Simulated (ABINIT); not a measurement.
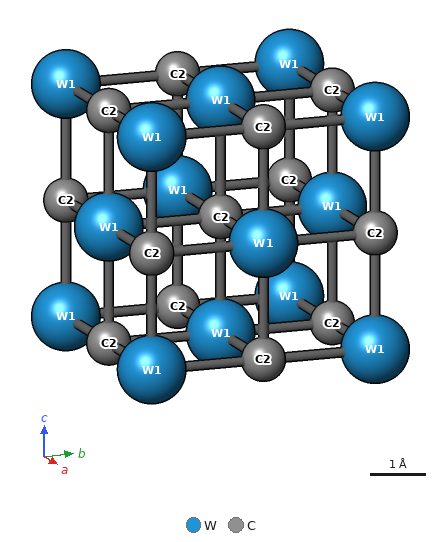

Figure 1. The structure (ball-and-stick view of the cell 4 times as large as that of the calculation, set on its symmetry axes, seen slightly off an axis; atoms are numbered from 1 in the order of the input). Near neighbours in the crystal (not all of them lie inside the picture): W has 6 C at 2.19 Å; C has 6 W at 2.19 Å.

Run report: WC, optical-spectrum calculation (part 1 of 2)

WC (Fm-3m, 2 atoms in the cell), computed with Kohn-Sham DFT of a periodic cell, LDA, HGH LDA semicore, no spin polarisation (ABINIT 10.8.3).

The structure derives from a Materials Project entry.

The input:
```
# Datasets
ndtset 3

# Pseudopotentials
pp_dirpath "./"
pseudos "W_sc.hgh, C.hgh"

# Structure
acell 5.8598960554 5.8598960554 5.8598960554
rprim
     0.0000000000     0.7071067812     0.7071067812
     0.7071067812     0.0000000000     0.7071067812
     0.7071067812     0.7071067812     0.0000000000
ntypat 2
znucl 74 6
natom 2
typat 1 2
xred
            0.0            0.0            0.0
            1/2            1/2            1/2

# Plane-wave basis
ecut 45.0

# k points
ngkpt 6 6 6
nshiftk 4
shiftk
     0.5000000000     0.5000000000     0.5000000000
     0.5000000000     0.0000000000     0.0000000000
     0.0000000000     0.5000000000     0.0000000000
     0.0000000000     0.0000000000     0.5000000000
istwfk *1

# Exchange and correlation
ixc 7

# Bands and occupations
occopt 3
tsmear 0.05 eV

# SCF cycle
nstep 80

# Output
iomode 3
prteig 0
prtebands 0

# Dataset 1: ground state
nband1 13
tolvrs1 1.0e-12
prtden1 1
prtwf1 0
kptopt1 1

# Dataset 2: empty bands at fixed density
iscf2 -3
getden2 1
nband2 25
nbdbuf2 4
tolwfr2 1.0e-12
nstep2 120
prtden2 0
kptopt2 1

# Dataset 3: wave functions and velocity matrix elements in the full zone
optdriver3 8
wfk_task3 "wfk_optics_fullbz"
getwfk3 2
nband3 21
kptopt3 1
prtevk3 1
inclvkb3 2
```

File optic.abi:
```
&FILES
 ddkfile_1 = 'runo_DS3_1_EVK.nc',
 ddkfile_2 = 'runo_DS3_2_EVK.nc',
 ddkfile_3 = 'runo_DS3_3_EVK.nc',
 wfkfile = 'runo_DS3_WFK.nc'
/
&PARAMETERS
 broadening = 0.005512,
 domega = 0.002,
 maxomega = 0.8,
 scissor = 0.000000,
 tolerance = 0.002
/
&COMPUTATIONS
 num_lin_comp = 1,
 lin_comp = 11,
 num_nonlin_comp = 0
/
```

Run as:
```bash
abinit run.abi > log 2>&1
optic optic.abi > optic.log 2>&1
```

Log:
```
.Version 10.8.3 of ABINIT
 DATASET    1 : space group Fm -3 m (#225); Bravais cF (face-center cubic)
================================================================================
 Values of the parameters that define the memory need for DATASET  1.
     intxc =       0    ionmov =       0      iscf =       7    lmnmax =       7
     lnmax =       7     mgfft =      36  mpssoang =       3    mqgrid =    3001
     natom =       2  nloc_mem =       1    nspden =       1   nspinor =       1
    nsppol =       1      nsym =      48    n1xccc =       0    ntypat =       2
    occopt =       3   xclevel =       1
       mpw =        2063          nfft =       46656          nkpt =          28
================================================================================
================================================================================

 DATASET    2 : space group Fm -3 m (#225); Bravais cF (face-center cubic)
================================================================================
 Values of the parameters that define the memory need for DATASET  2.
     intxc =       0    ionmov =       0      iscf =      -3    lmnmax =       7
     lnmax =       7     mgfft =      36  mpssoang =       3    mqgrid =    3001
     natom =       2  nloc_mem =       1    nspden =       1   nspinor =       1
    nsppol =       1      nsym =      48    n1xccc =       0    ntypat =       2
    occopt =       3   xclevel =       1
       mpw =        2063          nfft =       46656          nkpt =          28
================================================================================
================================================================================

 DATASET    3 : space group Fm -3 m (#225); Bravais cF (face-center cubic)
================================================================================
 Values of the parameters that define the memory need for DATASET  3.
     intxc =       0    ionmov =       0      iscf =       7    lmnmax =       7
     lnmax =       7     mgfft =      36  mpssoang =       3    mqgrid =    3001
     natom =       2  nloc_mem =       1    nspden =       1   nspinor =       1
    nsppol =       1      nsym =      48    n1xccc =       0    ntypat =       2
    occopt =       3   xclevel =       1
       mpw =        2063          nfft =       46656          nkpt =          28
================================================================================
================================================================================

--------------------------------------------------------------------------------
------------- Echo of variables that govern the present computation ------------
--------------------------------------------------------------------------------
 -outvars: echo values of preprocessed input variables --------
            acell      5.8598960554E+00  5.8598960554E+00  5.8598960554E+00 Bohr
              amu      1.83850000E+02  1.20110000E+01
             ecut      4.50000000E+01 Hartree
           getden1          0
           getden2          1
           getden3          0
           getwfk1          0
           getwfk2          0
           getwfk3          2
             iscf1          7
             iscf2         -3
             iscf3          7
              ixc           7
           jdtset        1    2    3
         kptrlatt        6   -6    6     -6    6    6     -6   -6    6
          kptrlen      4.97228669E+01
            natom           2
            nband1         13
            nband2         25
            nband3         21
           nbdbuf1          0
           nbdbuf2          4
           nbdbuf3          0
           ndtset           3
            ngfft          36      36      36
             nkpt          28
            nstep1         80
            nstep2        120
            nstep3         80
             nsym          48
           ntypat           2
           occopt           3
        optdriver1          0
        optdriver2          0
        optdriver3          8
           prtden1          1
           prtden2          0
           prtden3          1
        prtebands           0
           prteig           0
           prtevk1          0
           prtevk2          0
           prtevk3          1
            prtwf1          0
            prtwf2          1
            prtwf3          1
            rprim      0.0000000000E+00  7.0710678120E-01  7.0710678120E-01
                       7.0710678120E-01  0.0000000000E+00  7.0710678120E-01
                       7.0710678120E-01  7.0710678120E-01  0.0000000000E+00
           shiftk      5.00000000E-01  5.00000000E-01  5.00000000E-01
          spgroup         225
           tolvrs1     1.00000000E-12
           tolvrs2     0.00000000E+00
           tolvrs3     0.00000000E+00
           tolwfr1     0.00000000E+00
           tolwfr2     1.00000000E-12
           tolwfr3     0.00000000E+00
           tsmear      1.83746611E-03 Hartree
            typat      1  2
         wfk_task1          0
         wfk_task2          0
         wfk_task3          7
           xangst      0.0000000000E+00  0.0000000000E+00  0.0000000000E+00
                       2.1926839985E+00  2.1926839985E+00  2.1926839985E+00
            xcart      0.0000000000E+00  0.0000000000E+00  0.0000000000E+00
                       4.1435722379E+00  4.1435722379E+00  4.1435722379E+00
             xred      0.0000000000E+00  0.0000000000E+00  0.0000000000E+00
                       5.0000000000E-01  5.0000000000E-01  5.0000000000E-01
            znucl       74.00000    6.00000

================================================================================

 chkinp: Checking input parameters for consistency, jdtset=   1.

 chkinp: Checking input parameters for consistency, jdtset=   2.

 chkinp: Checking input parameters for consistency, jdtset=   3.

================================================================================
== DATASET  1 ==================================================================

--- !DatasetInfo
iteration_state: {dtset: 1, }
dimensions: {natom: 2, nkpt: 28, mband: 13, nsppol: 1, nspinor: 1, nspden: 1, mpw: 2063, }
cutoff_energies: {ecut:  45.0, pawecutdg:  -1.0, }
electrons: {nelect:   1.80000000E+01, charge:   0.00000000E+00, occopt:   3.00000000E+00, tsmear:   1.83746611E-03, }
meta: {optdriver: 0, ionmov: 0, optcell: 0, iscf: 7, paral_kgb: 0, }
...

 Exchange-correlation functional for the present dataset will be:
  LDA: Perdew-Wang 92 LSD fit to Ceperley-Alder data - ixc=7
  J.P.Perdew and Y.Wang, PRB 45, 13244 (1992)

 Real(R)+Recip(G) space primitive vectors, cartesian coordinates (Bohr,Bohr^-1):
 R(1)=  0.0000000  4.1435722  4.1435722  G(1)= -0.1206688  0.1206688  0.1206688
 R(2)=  4.1435722  0.0000000  4.1435722  G(2)=  0.1206688 -0.1206688  0.1206688
 R(3)=  4.1435722  4.1435722  0.0000000  G(3)=  0.1206688  0.1206688 -0.1206688
 Unit cell volume ucvol=  1.4228357E+02 bohr^3
 Angles (23,13,12)=  6.00000000E+01  6.00000000E+01  6.00000000E+01 degrees

 getcut: wavevector=  0.0000  0.0000  0.0000  ngfft=  36  36  36
         ecut(hartree)=     45.000   => boxcut(ratio)=   2.03442

--- Pseudopotential description ------------------------------------------------
- pspini: atom type   1  psp file is ./W_sc.hgh
  74.00000  14.00000     10605                znucl, zion, pspdat
    3    1    2    0      2001   0.00000      pspcod,pspxc,lmax,lloc,mmax,r2well

 pspatm : COMMENT -
  the projectors are not normalized,
  so that the KB energies are not consistent with
  definition in PRB44, 8503 (1991).
  However, this does not influence the results obtained hereafter.

- pspini: atom type   2  psp file is ./C.hgh
   6.00000   4.00000     10605                znucl, zion, pspdat
    3    1    1    0      2001   0.00000      pspcod,pspxc,lmax,lloc,mmax,r2well

 pspatm : COMMENT -
  the projectors are not normalized,
  so that the KB energies are not consistent with
  definition in PRB44, 8503 (1991).
  However, this does not influence the results obtained hereafter.

   7.93671524E+02                                ecore*ucvol(ha*bohr**3)
--------------------------------------------------------------------------------

================================================================================

--- !BeginCycle
iteration_state: {dtset: 1, }
solver: {iscf: 7, nstep: 80, nline: 4, wfoptalg: 0, }
tolerances: {tolvrs: 1.00E-12, }
...

     iter   Etot(hartree)      deltaE(h)  residm     vres2
 ETOT  1  -71.398162602401    -7.140E+01 1.937E-01 1.918E+04
 ETOT  2  -72.306157644492    -9.080E-01 9.732E-02 1.681E+04
 ETOT  3  -74.684624182443    -2.378E+00 8.312E-02 2.326E+02
 ETOT  4  -74.725528992846    -4.090E-02 6.913E-02 2.599E+01
 ETOT  5  -74.728631704795    -3.103E-03 1.201E-03 2.990E+00
 ETOT  6  -74.729062899285    -4.312E-04 9.261E-04 7.759E-01
 ETOT  7  -74.729182256536    -1.194E-04 2.571E-04 5.617E-04
 ETOT  8  -74.729182348122    -9.159E-08 5.062E-04 1.275E-04
 ETOT  9  -74.729182368399    -2.028E-08 1.183E-04 4.258E-08
 ETOT 10  -74.729182368405    -5.826E-12 2.324E-04 9.682E-11
 ETOT 11  -74.729182368405    -3.126E-13 1.573E-04 9.750E-13

 At SCF step   11       vres2   =  9.75E-13 < tolvrs=  1.00E-12 =>converged.

 Cartesian components of stress tensor (hartree/bohr^3)
  sigma(1 1)=  5.98545929E-04  sigma(3 2)=  0.00000000E+00
  sigma(2 2)=  5.98545929E-04  sigma(3 1)=  0.00000000E+00
  sigma(3 3)=  5.98545929E-04  sigma(2 1)=  0.00000000E+00
```
